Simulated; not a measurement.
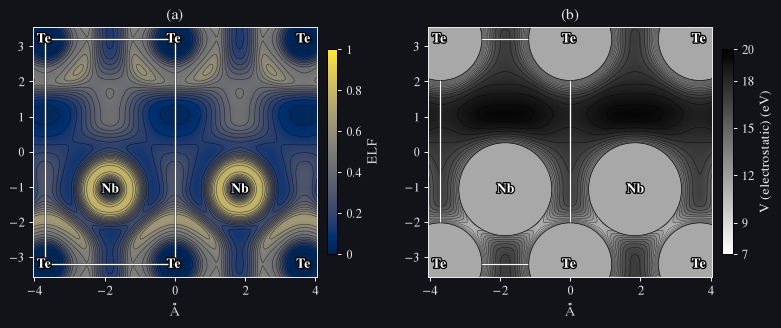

NbTe. (a) electron localisation function; (b) electrostatic potential energy of an electron on the (110) plane of the conventional cell. Grey discs cover the atomic cores in the potential map.

Space group P-6m2; a structure from a database of computed crystals, not necessarily the ambient phase; computed pressure about −8 GPa in this cell.

The calculation used Kohn-Sham DFT of a periodic cell, PBEsol0, built-in PAW.

In a PAW calculation such maps are meaningful between the atoms, not at the nuclei.

Describe what can be read from this map.

- The section cuts through Te and Nb sites.
- Nb–Te (2.83 Å): the ELF is about 0.50 at the midpoint.
- The features right at Nb lie inside the PAW spheres, where the map follows smoothed inner orbitals and isn't to be read closely.
- Outside the cores the potential energy rises away from the atoms and is highest about 2.1 Å from the nearest atoms; its zero is arbitrary.

Time and hardware: the PBEsol0 single point behind this (2 atoms in its input) took 15 s of wall time on one NVIDIA H100 GPU, with 2 threads of AMD EPYC 7R13 (Zen 3). The host was shared, so the time is rough. The program was a development build.
